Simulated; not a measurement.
# How the field shapes the ¹⁷O line of CH₄N₂O

CH₄N₂O in the tetragonal space group P4/nmm. The field gradients at the nuclei come from a PBEsol calculation by the program. ¹⁷O has spin 5/2. Drawn is its central transition under fast spinning, to second order in the quadrupolar coupling, with 1.9 ppm of broadening; dotted lines mark the isotropic shift.

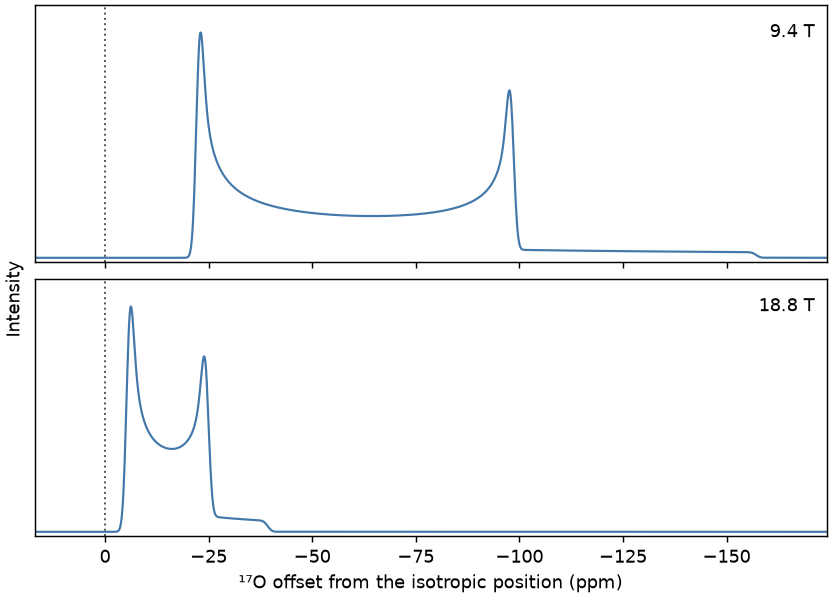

```
site       neighbours  atoms in the computed cell  C_Q (MHz)     η
   O  one C at 1.20 Å                           2       5.56  0.00
```

One site gives one such line: its steps and horns come from crystallites in all orientations, not from several sites. The second-order effect pulls the line to the right of its isotropic position, the centre of gravity of O by 62.9 ppm at 9.4 T and by 15.7 ppm at 18.8 T. In ppm it falls with the square of the field, so the width shrinks by the same factor, 4.0. NMR of CH₄N₂O has been measured on another structure (P4̄2₁m).

Measured cost: 1.2 s on 4 threads of Arm Neoverse V2, shared host (SCF and fields at the nuclei, PBEsol, H4CN2O, 16 atoms, k-mesh 4×4×3, cutoff 420 eV).
